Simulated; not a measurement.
# The energy per atom of In2S3 (I4_1/amd)

Aim: the relaxed structure and energy per atom of In2S3 (I4_1/amd), a reference for formation energies.

Program: an electronic-structure code. Level of theory: plane-wave PAW DFT, PBEsol; relaxation of a reference phase for chemical potentials; PAW set soft_1. Results are calculated unless marked as measured.

## (1) The structure

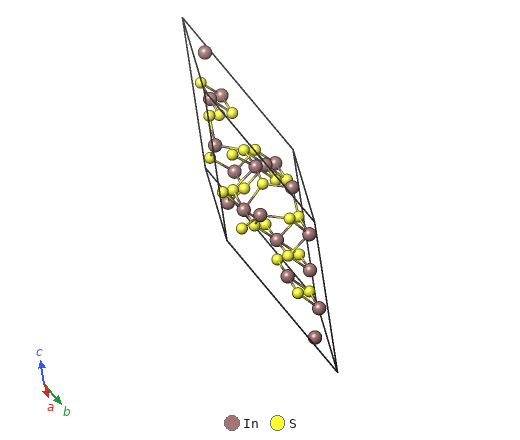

The starting structure, seen slightly off an axis (indium brown, sulfur yellow). Bonds to atoms that aren't drawn are left out. Some periodic images of atoms are drawn too.

## (2) Reference phase

Lattice and positions are set free, within the symmetry that the program keeps.

Input file pbesol/input.yaml:

```yaml
crystal:
  lattice:
    - [-3.8399985, 3.8399985, 16.3097661]
    - [3.8399985, -3.8399985, 16.3097661]
    - [3.8399985, 3.8399985, -16.3097661]
  atoms:
    - { symbol: In, position: [0.92049909, 0.42049909, 0.5] }
    - { symbol: In, position: [0.17049909, 0.17049909, 0.0] }
    - { symbol: In, position: [0.82950091, 0.82950091, 0.0] }
    - { symbol: In, position: [0.57950091, 0.07950091, 0.5] }
    - { symbol: In, position: [0.70710341, 0.9385897, 0.23148629] }
    - { symbol: In, position: [0.52438288, 0.29289659, 0.23148629] }
    - { symbol: In, position: [0.0614103, 0.29289659, 0.76851371] }
    - { symbol: In, position: [0.04289659, 0.77438288, 0.73148629] }
    - { symbol: In, position: [0.04289659, 0.3114103, 0.26851371] }
    - { symbol: In, position: [0.6885897, 0.95710341, 0.73148629] }
    - { symbol: In, position: [0.22561712, 0.95710341, 0.26851371] }
    - { symbol: In, position: [0.70710341, 0.47561712, 0.76851371] }
    - { symbol: In, position: [0.375, 0.625, 0.25] }
    - { symbol: In, position: [0.375, 0.625, 0.75] }
    - { symbol: In, position: [0.875, 0.625, 0.25] }
    - { symbol: In, position: [0.375, 0.125, 0.75] }
    - { symbol: S, position: [0.78803243, 0.05992718, 0.27189475] }
    - { symbol: S, position: [0.48386232, 0.21196757, 0.27189475] }
    - { symbol: S, position: [0.94007282, 0.21196757, 0.72810525] }
    - { symbol: S, position: [0.96196757, 0.73386232, 0.77189475] }
    - { symbol: S, position: [0.96196757, 0.19007282, 0.22810525] }
    - { symbol: S, position: [0.80992718, 0.03803243, 0.77189475] }
    - { symbol: S, position: [0.26613768, 0.03803243, 0.22810525] }
    - { symbol: S, position: [0.78803243, 0.51613768, 0.72810525] }
    - { symbol: S, position: [0.45298985, 0.71437982, 0.26138997] }
    - { symbol: S, position: [0.80840012, 0.54701015, 0.26138997] }
    - { symbol: S, position: [0.28562018, 0.54701015, 0.73861003] }
    - { symbol: S, position: [0.29701015, 0.05840012, 0.76138997] }
    - { symbol: S, position: [0.29701015, 0.53562018, 0.23861003] }
    - { symbol: S, position: [0.46437982, 0.70298985, 0.76138997] }
    - { symbol: S, position: [0.94159988, 0.70298985, 0.23861003] }
    - { symbol: S, position: [0.45298985, 0.19159988, 0.73861003] }
    - { symbol: S, position: [0.62567835, 0.38243321, 0.75675486] }
    - { symbol: S, position: [0.13243321, 0.87567835, 0.25675486] }
    - { symbol: S, position: [0.61892349, 0.87567835, 0.74324514] }
    - { symbol: S, position: [0.12432165, 0.38107651, 0.25675486] }
    - { symbol: S, position: [0.12432165, 0.86756679, 0.74324514] }
    - { symbol: S, position: [0.13107651, 0.37432165, 0.75675486] }
    - { symbol: S, position: [0.61756679, 0.37432165, 0.24324514] }
    - { symbol: S, position: [0.62567835, 0.86892349, 0.24324514] }
basis:
  ecutwfc: 420
  xc_grid: 2
hamiltonian:
  xc: pbesol
  pseudopotentials: { kind: paw, paw: { folder: soft_1 }, xc_functional: pbe }
kpoints:
  mp_grid: { grid: [5, 5, 5] }
scf:
  occupations: { method: fermi_dirac, width: 0.01 }
  max_iter: 150
output:
  forces: true
  stress: true
relax:
  f_tol: 0.01
  max_steps: 60
  cell: {}
checkpoint:
  write: "../pbesol.run"
  compress: false
  write_wavefunctions: false
  write_every: 100000
```

Launch:

```
$ dft run input.yaml --threads 4 --pin off --max-ram 6594MiB --backend cpu --events-out ev --progress --plain --runs-dir out
```

Numbers of over 12 decimals in the logs are rounded to 6 here.

Output:

```text
[... repeated set-up lines and file paths are left out, and long positions are rounded to six places ...]
basis.fft_grid_basis auto: the FFT boxes are laid along the combinations [[1, 0, 1], [0, 1, 1], [0, 0, 1]] of the cell's own vectors, 7.680, 7.680 and 17.190 Å long. The dense box has 54×54×120 points. [...]
Engine: dft, aarch64-unknown-linux-gnu
Pseudopotentials: kind: paw
Pseudopotential: In, paw, valence charge 13, recommended cutoff 420 eV (normal), soft_1/In.paw
Pseudopotential: S, paw, valence charge 6, recommended cutoff 420 eV (normal), soft_1/S.paw
Functional definition: PBEsol
  exchange = pbesol_x
  correlation = pbesol_c
Crystal: 40 atoms, lattice volume = 961.988 Å³
Basis set: ecut = 420 eV, 18731 PW (Γ), FFT grids on a1+a3, a2+a3, a3, exchange–correlation on 108×108×240 points (8 copies of the dense FFT grid, shifted against one another)
Bands: 216, of which v1, the nominal top of the filled ones, is band 176 counted from 1 (175 counted from 0)
Symmetry: 16 space group operations
Space group: I41/amd (ITA 141), of the structure as read, at distance tolerance 9.9e-5 Å
k-points: 18 of 125
Non-local potential: In, projectors of the file, l = 0: 2, l = 1: 2, l = 2: 2, l = 3: 1
Non-local potential: S, projectors of the file, l = 0: 2, l = 1: 2, l = 2: 1
PAW form: soft (Blöchl's): semilocal exchange-correlation on the pseudo side does not see the compensation charge
PAW frozen core: In, regenerated for the run's functional, and the local potential with it (the file was generated under x = pbe(κ = 0.804, μ = 0.219515), c = pbe(β = 0.066725))
PAW frozen core: S, regenerated for the run's functional, and the local potential with it (the file was generated under x = pbe(κ = 0.804, μ = 0.219515), c = pbe(β = 0.066725))
PAW one-centre angular grid: In, 590 points (default); XC on 64 Gauss nodes
PAW one-centre angular grid: S, 110 points (default); XC on 64 Gauss nodes
Initial density: superposition of atomic densities (chi_scale 0.1, normalization cell, long waves kept (reshape's long-wave potential 0.09 eV rms))
Initial wavefunctions: pseudopotential atomic-orbital guess
Functional: x = pbesol(κ = 0.804, μ = 0.123457), c = pbesol(β = 0.046)
SCF iter   1: F=—  HF=-109671.048386 eV  |F-HF|=—  |Δ(HF+E_count)|=         —  Δρ=3.09e-2  dr2=9.86e0  ethr=3.10e-3  ⟨swp⟩=7.1  Hψ=17741  notcnv=0  defer=271
preconditioner: auto → Resta (q_TF=auto, 2.307 Å⁻¹)  ε∞=3.8  [insulator: Δε(μ)=1.181 eV  Ē_g=13.329 eV  σ=0.010 eV  W_gap=1.00  n_scr=202 (ndim 8)  ℏωp=22.5 eV  f_vac=0.023  D(μ)=0.00/eV (n_scr^D=0)  ε∞_Penn≈3.8]
SCF iter   2: F=—  HF=-109668.831386 eV  |F-HF|=—  |Δ(HF+E_count)|=    2.22e0  Δρ=1.62e-2  dr2=2.26e0  ethr=2.80e-3  ⟨swp⟩=2.0  Hψ=4619  notcnv=0  defer=609
SCF iter   3: F=—  HF=-109668.335549 eV  |F-HF|=—  |Δ(HF+E_count)|=   4.96e-1  Δρ=2.66e-3  dr2=8.41e-2  ethr=6.42e-4  ⟨swp⟩=2.7  Hψ=4626  notcnv=0  defer=609
SCF iter   4: F=—  HF=-109668.344628 eV  |F-HF|=—  |Δ(HF+E_count)|=   9.08e-3  Δρ=7.69e-4  dr2=1.28e-2  ethr=2.39e-5  ⟨swp⟩=3.2  Hψ=5145  notcnv=0  defer=609
SCF iter   5: F=—  HF=-109668.348249 eV  |F-HF|=—  |Δ(HF+E_count)|=   3.62e-3  Δρ=3.36e-4  dr2=1.74e-3  ethr=3.64e-6  ⟨swp⟩=2.7  Hψ=6135  notcnv=0  defer=609
SCF iter   6: F=—  HF=-109668.350227 eV  |F-HF|=—  |Δ(HF+E_count)|=   1.98e-3  Δρ=1.38e-4  dr2=3.34e-4  ethr=4.94e-7  ⟨swp⟩=3.0  Hψ=8261  notcnv=0  defer=609
SCF iter   7: F=—  HF=-109668.350347 eV  |F-HF|=—  |Δ(HF+E_count)|=   1.20e-4  Δρ=3.75e-5  dr2=1.89e-5  ethr=9.49e-8  ⟨swp⟩=2.0  Hψ=5371  notcnv=0  defer=609
SCF iter   8: F=—  HF=-109668.349736 eV  |F-HF|=—  |Δ(HF+E_count)|=   6.10e-4  Δρ=1.53e-5  dr2=4.79e-6  ethr=5.38e-9  ⟨swp⟩=2.0  Hψ=7012  notcnv=0  defer=609
SCF iter   9: F=—  HF=-109668.349739 eV  |F-HF|=—  |Δ(HF+E_count)|=   2.66e-6  Δρ=5.60e-6  dr2=5.28e-7  ethr=1.36e-9  ⟨swp⟩=2.0  Hψ=6408  notcnv=0  defer=609
SCF iter  10: F=-109668.349739 eV  HF=-109668.349739 eV  |F-HF|=1.87e-8  |Δ(HF+E_count)|=   3.23e-7  Δρ=1.68e-6  dr2=5.43e-8  ethr=2.84e-11  ⟨swp⟩=5.0  Hψ=13336  notcnv=0
SCF 1 converged in 10 iterations: F = -109668.349739 eV  dr2 = 5.43e-8
  greatest PAW one-centre occupation: 0.986 electrons in one spin orbital (limit 2), on the In atom at site 11 (counted from 0), in its partial waves of l = 2
relax step   1: F+E_penalty+E_count = -109668.34973934 eV  Δ(F+E_penalty+E_count) = +0.000e0 eV  max|allowed force component| = 1.098e-1 eV/Å  Δτ_max = 0.0000 Å  P = -0.981 GPa  Ω = 961.988 Å³  (10 SCF iters, dr2 threshold 1.00e-7 eV, accepted)
[... the SCF cycles and remarks between the steps are left out from here to the last step ...]
relax step   2: F+E_penalty+E_count = -109668.34664299 eV  Δ(F+E_penalty+E_count) = +3.096e-3 eV  max|allowed force component| = 2.113e-1 eV/Å  Δτ_max = 0.0347 Å  P = +0.812 GPa  Ω = 935.035 Å³  energy of the carried Pulay correction = +3.490e-3 eV  (7 SCF iters, dr2 threshold 2.48e-6 eV, rejected (line search))
relax step   3: F+E_penalty+E_count = -109668.40258926 eV  Δ(F+E_penalty+E_count) = -5.285e-2 eV  max|allowed force component| = 8.576e-3 eV/Å  Δτ_max = 0.0099 Å  P = -0.075 GPa  Ω = 948.435 Å³  energy of the carried Pulay correction = +1.743e-3 eV  (10 SCF iters, accepted)
relax step   4: F+E_penalty+E_count = -109668.40325470 eV  Δ(F+E_penalty+E_count) = -6.654e-4 eV  max|allowed force component| = 4.533e-3 eV/Å  Δτ_max = 0.0023 Å  P = -0.000 GPa  Ω = 947.137 Å³  energy of the carried Pulay correction = +1.911e-3 eV  (5 SCF iters, dr2 threshold 2.04e-8 eV, accepted)
Initial wavefunctions: pseudopotential atomic-orbital guess (no wavefunctions were taken with the density)
iter 1 solved again at ethr=2.45e-7 eV; its pass at ethr=3.10e-3 eV (dr2=8.63e-4 eV) is discarded
SCF iter   1: F=—  HF=-109668.402085 eV  |F-HF|=—  |Δ(HF+E_count)|=         —  Δρ=1.69e-5  dr2=5.66e-7  ethr=2.45e-7  ⟨swp⟩=13.8  Hψ=35285  notcnv=0  defer=11
eigensolver tolerance schedule: the retry pair's looser diagonalisation over-reported the residual by 1522.60 of it (diagonalisation noise at 0.14 of the residual, at the tolerance the schedule requests for it); [...]
SCF iter   2: F=—  HF=-109668.401337 eV  |F-HF|=—  |Δ(HF+E_count)|=   7.48e-4  Δρ=8.58e-6  dr2=1.67e-7  ethr=1.61e-10  ⟨swp⟩=4.2  Hψ=10935  notcnv=0  defer=10
SCF iter   3: F=—  HF=-109668.401338 eV  |F-HF|=—  |Δ(HF+E_count)|=   1.36e-7  Δρ=2.88e-6  dr2=2.23e-8  ethr=4.76e-11  ⟨swp⟩=2.9  Hψ=6620  notcnv=0  defer=9
SCF iter   4: F=—  HF=-109668.401338 eV  |F-HF|=—  |Δ(HF+E_count)|=   1.81e-8  Δρ=4.67e-7  dr2=1.92e-9  ethr=6.33e-12  ⟨swp⟩=2.0  Hψ=4862  notcnv=0  defer=9
SCF iter   5: F=-109668.401338 eV  HF=-109668.401338 eV  |F-HF|=1.75e-10  |Δ(HF+E_count)|=  2.76e-10  Δρ=1.44e-7  dr2=3.25e-10  ethr=1.00e-12  ⟨swp⟩=5.0  Hψ=14111  notcnv=0
SCF 5 converged in 5 iterations: F = -109668.401338 eV  dr2 = 3.25e-10
relax step   5: F+E_penalty+E_count = -109668.40133752 eV  Δ(F+E_penalty+E_count) = +1.917e-3 eV  max|allowed force component| = 4.534e-3 eV/Å  Δτ_max = 0.0000 Å  P = -0.001 GPa  Ω = 947.137 Å³  stress off target by 2.60e-2 GPa  SCF on the basis re-selected at this cell (its energy is not comparable with the rows above)  (5 SCF iters)
basis re-selected at this cell: Δ(F+E_penalty+E_count) = +1.917e-3 eV, ΔP = -0.000 GPa vs the last step (what re-selecting the basis moved, of the pressure what is left beyond the Pulay correction that the steps carried, after the strain that the cell walked [...]
SCF converged after 5 iterations
Free energy (F): -109668.401338 eV
Harris-Foulkes:  -109668.401338 eV  (|F-HF|=1.75e-10)
Internal energy: -109668.401338 eV  (E = F + TS)
E sigma→0 (E₀):  -109668.401338 eV
Fermi energy:    6.580729 eV
--- Per-component energies (eV) ---
  E_band       = -969.905457
  E_kinetic    = 6038.177672
  E_local      = -25095.424565  (includes V_loc(G=0)·N_el)
  E_nonlocal   = 6106.051977
  E_hartree    = 10046.473541
  E_xc         = -4360.851912
  E_vxc        = -3395.088266  (∫ρ·V_xc dr)
  E_paw        = -80457.918852  (= ΣΔE_a)
  E_vpaw       = -4716.571166  (= ΣTr[D̂ρ^β])
  E_aug_tail   = 0.002205  (compensation charges beyond the density's cutoff)
  E_ewald      = -21950.172644
  E_core_change = 5.261241  (= ΣΔE_core)
  E_smearing   = -0.000000  (= −TS)
  E_closure    = 0.000000  (closes the sum)
  Σ components = -109668.401338   (vs F -109668.401338, Δ=0.00e0)
--- Forces (eV/Å), atoms counted from 1 ---
  atom   1  In    -0.00000000    -0.00000000    -0.00198923
  atom   2  In     0.00000000     0.00000000    -0.00198923
  atom   3  In     0.00000000     0.00000000     0.00198923
  atom   4  In     0.00000000    -0.00000000     0.00198923
  atom   5  In    -0.00042715    -0.00000000     0.00453423
  atom   6  In    -0.00000000    -0.00042715    -0.00453423
  atom   7  In     0.00000000     0.00042715    -0.00453423
  atom   8  In    -0.00042715     0.00000000    -0.00453423
  atom   9  In     0.00042715     0.00000000    -0.00453423
  atom  10  In     0.00000000    -0.00042715     0.00453423
  atom  11  In     0.00000000     0.00042715     0.00453423
  atom  12  In     0.00042715     0.00000000     0.00453423
  atom  13  In     0.00000000     0.00000000     0.00000000
  atom  14  In     0.00000000     0.00000000    -0.00000000
  atom  15  In     0.00000000    -0.00000000     0.00000000
  atom  16  In     0.00000000     0.00000000     0.00000000
  atom  17  S     -0.00408443     0.00000000     0.00037784
  atom  18  S     -0.00000000    -0.00408443    -0.00037784
  atom  19  S     -0.00000000     0.00408443    -0.00037784
  atom  20  S     -0.00408443     0.00000000    -0.00037784
  atom  21  S      0.00408443     0.00000000    -0.00037784
  atom  22  S      0.00000000    -0.00408443     0.00037784
  atom  23  S      0.00000000     0.00408443     0.00037784
  atom  24  S      0.00408443     0.00000000     0.00037784
  atom  25  S      0.00036928     0.00000000     0.00109368
  atom  26  S      0.00000000     0.00036928    -0.00109368
  atom  27  S     -0.00000000    -0.00036928    -0.00109368
  atom  28  S      0.00036928     0.00000000    -0.00109368
  atom  29  S     -0.00036928     0.00000000    -0.00109368
  atom  30  S      0.00000000     0.00036928     0.00109368
  atom  31  S      0.00000000    -0.00036928     0.00109368
  atom  32  S     -0.00036928     0.00000000     0.00109368
  atom  33  S     -0.00364725     0.00000000    -0.00251572
  atom  34  S     -0.00000000    -0.00364725    -0.00251572
  atom  35  S      0.00000000     0.00364725    -0.00251572
  atom  36  S     -0.00364725    -0.00000000     0.00251572
  atom  37  S      0.00364725     0.00000000     0.00251572
  atom  38  S      0.00000000    -0.00364725     0.00251572
  atom  39  S      0.00000000     0.00364725     0.00251572
  atom  40  S      0.00364725     0.00000000    -0.00251572
  max |Σ_I F_I| component: 2.60e-18 eV/Å
--- Stress (GPa, compression-positive) ---
       -0.014438       0.000000       0.000000
        0.000000      -0.014438       0.000000
       -0.000000       0.000000       0.026030
  P = ⅓ Tr σ = -0.0009 GPa (-0.009 kbar)
--- Relaxed structure (4 steps of the walk, 3 accepted, 1 SCFs on fresh bases) ---
  F+E_penalty+E_count = -109668.40133752 eV   max|allowed force component| = 4.534e-3 eV/Å   (the final SCF, on the basis selected at the relaxed cell)
  cell:  # Å, volume = 947.1374 Å³
    - [-3.817331, 3.817331, 16.249254]
    - [3.817331, -3.817331, 16.249254]
    - [3.817331, 3.817331, -16.249254]
  atoms:
    - { symbol: In, position: [0.920548, 0.420548, 0.5] }
    - { symbol: In, position: [0.170548, 0.170548, 0] }
    - { symbol: In, position: [0.829452, 0.829452, 0] }
    - { symbol: In, position: [0.579452, 0.079452, 0.5] }
    - { symbol: In, position: [0.707139, 0.938437, 0.231298] }
    - { symbol: In, position: [0.524158, 0.292861, 0.231298] }
    - { symbol: In, position: [0.061563, 0.292861, 0.768702] }
    - { symbol: In, position: [0.042861, 0.774158, 0.731298] }
    - { symbol: In, position: [0.042861, 0.311563, 0.268702] }
    - { symbol: In, position: [0.688437, 0.957139, 0.731298] }
    - { symbol: In, position: [0.225842, 0.957139, 0.268702] }
    - { symbol: In, position: [0.707139, 0.475842, 0.768702] }
    - { symbol: In, position: [0.375, 0.625, 0.25] }
    - { symbol: In, position: [0.375, 0.625, 0.75] }
    - { symbol: In, position: [0.875000, 0.625000, 0.25] }
    - { symbol: In, position: [0.375, 0.125000, 0.75] }
    - { symbol: S, position: [0.787831, 0.060815, 0.272984] }
    - { symbol: S, position: [0.485153, 0.212169, 0.272984] }
    - { symbol: S, position: [0.939185, 0.212169, 0.727016] }
    - { symbol: S, position: [0.962169, 0.735153, 0.772984] }
    - { symbol: S, position: [0.962169, 0.189185, 0.227016] }
    - { symbol: S, position: [0.810815, 0.037831, 0.772984] }
    - { symbol: S, position: [0.264847, 0.037831, 0.227016] }
    - { symbol: S, position: [0.787831, 0.514847, 0.727016] }
    - { symbol: S, position: [0.453039, 0.712914, 0.259875] }
    - { symbol: S, position: [0.806836, 0.546961, 0.259875] }
    - { symbol: S, position: [0.287086, 0.546961, 0.740125] }
    - { symbol: S, position: [0.296961, 0.056836, 0.759875] }
    - { symbol: S, position: [0.296961, 0.537086, 0.240125] }
    - { symbol: S, position: [0.462914, 0.703039, 0.759875] }
    - { symbol: S, position: [0.943164, 0.703039, 0.240125] }
    - { symbol: S, position: [0.453039, 0.193164, 0.740125] }
    - { symbol: S, position: [0.625875, 0.383075, 0.757201] }
    - { symbol: S, position: [0.133075, 0.875875, 0.257201] }
    - { symbol: S, position: [0.618674, 0.875875, 0.742799] }
    - { symbol: S, position: [0.124125, 0.381326, 0.257201] }
    - { symbol: S, position: [0.124125, 0.866925, 0.742799] }
    - { symbol: S, position: [0.131326, 0.374125, 0.757201] }
    - { symbol: S, position: [0.616925, 0.374125, 0.242799] }
    - { symbol: S, position: [0.625875, 0.868674, 0.242799] }
```

Wall time 13 min (4 threads of Arm Neoverse N1, shared host); peak memory 5.1 GiB.

Relaxation path:

```csv
step,energy less that of the first step (eV),largest force component (eV/Å),pressure (GPa),volume (Å³)
1,0.0000,0.1098,-0.98,961.99
2,0.0031,0.2113,0.81,935.04
3,-0.0529,0.0086,-0.08,948.43
4,-0.0535,0.0045,0.00,947.14
5*,-0.0516,0.0045,0.00,947.14
```

Relaxation steps marked * repeat the geometry before them on a plane-wave basis chosen anew for their cell, so energy and pressure can jump there. Relaxation step 2 was tried and not accepted.

Forces are held to the 16 operations that the run works with; a distortion that breaks them can't arise in this run.

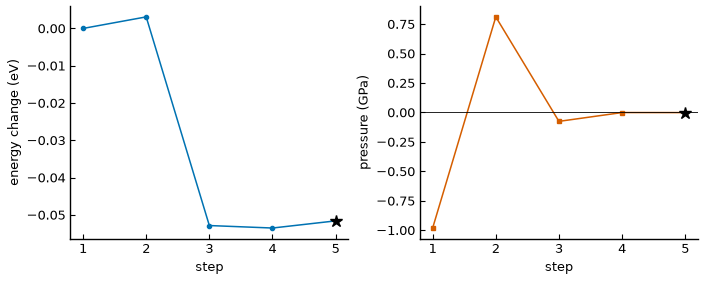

Energy and pressure along the relaxation. Stars mark steps on a basis chosen anew.

```csv
"conventional cell, symmetrised",before,after,change
a (Å),7.680,7.635,-0.6 %
b (Å),7.680,7.635,-0.6 %
c (Å),32.620,32.499,-0.4 %
volume (Å³/atom),24.05,23.68,-1.5 %
```

The atoms that moved most (Å, as changes of fractional coordinates times the final cell):

```csv
atom,dx,dy,dz,length
S32,0.012,0.000,0.002,0.012
S25,-0.012,0.000,0.002,0.012
S29,0.012,0.000,-0.002,0.012
S28,-0.012,0.000,-0.002,0.012
S27,0.000,0.012,-0.002,0.012
S31,0.000,0.012,0.002,0.012
S26,0.000,-0.012,-0.002,0.012
S30,0.000,-0.012,0.002,0.012
```

The relaxed structure:

```
In S
1.0
    -3.81733    3.81733   16.24925
     3.81733   -3.81733   16.24925
     3.81733    3.81733  -16.24925
In S
16 24
Direct
  0.92055 0.42055 0.50000
  0.17055 0.17055 0.00000
  0.82945 0.82945 0.00000
  0.57945 0.07945 0.50000
  0.70714 0.93844 0.23130
  0.52416 0.29286 0.23130
  0.06156 0.29286 0.76870
  0.04286 0.77416 0.73130
  0.04286 0.31156 0.26870
  0.68844 0.95714 0.73130
  0.22584 0.95714 0.26870
  0.70714 0.47584 0.76870
  0.37500 0.62500 0.25000
  0.37500 0.62500 0.75000
  0.87500 0.62500 0.25000
  0.37500 0.12500 0.75000
  0.78783 0.06081 0.27298
  0.48515 0.21217 0.27298
  0.93919 0.21217 0.72702
  0.96217 0.73515 0.77298
  0.96217 0.18919 0.22702
  0.81081 0.03783 0.77298
  0.26485 0.03783 0.22702
  0.78783 0.51485 0.72702
  0.45304 0.71291 0.25988
  0.80684 0.54696 0.25988
  0.28709 0.54696 0.74012
  0.29696 0.05684 0.75988
  0.29696 0.53709 0.24012
  0.46291 0.70304 0.75988
  0.94316 0.70304 0.24012
  0.45304 0.19316 0.74012
  0.62587 0.38308 0.75720
  0.13308 0.87587 0.25720
  0.61867 0.87587 0.74280
  0.12413 0.38133 0.25720
  0.12413 0.86692 0.74280
  0.13133 0.37413 0.75720
  0.61692 0.37413 0.24280
  0.62587 0.86867 0.24280
```

This step gave:

```
energy per atom on the program's zero : -2741.7100 eV
```

The relaxation ends with a largest force component of 0.0045 eV/Å and a pressure of 0.00 GPa.

## (3) Results

```json
{
 "formation energy from In (body-centred tetragonal) and S (Pnnm)": "-0.594 eV/atom",
 "volume per atom, start and end": "24.05 and 23.68 Å³",
 "cell vectors at the end, lengths": "17.123, 17.123, 17.123 Å"
}
```

In words: The cell shrank by 1.5 % in volume. First to last step the energy falls by 0.052 eV, across changes of basis; the largest move, 0.012 Å, is that of S32 and 7 other atoms alike. The energy per atom is on the program's own zero and has a meaning only in differences between runs alike.

[Logs are printed without paths, hosts, clocks, repeated set-up lines and the standing remarks that a program may print on its own settings, such as how far it seeks lower states.]

[Elemental Th, Pa, Ac and Ra were run at their measured lattice, without relaxation.]

[Hosts, paths, dates, database ids (printed as entryN), source tags and the programs' standing remarks are cut or masked in the printed files.]
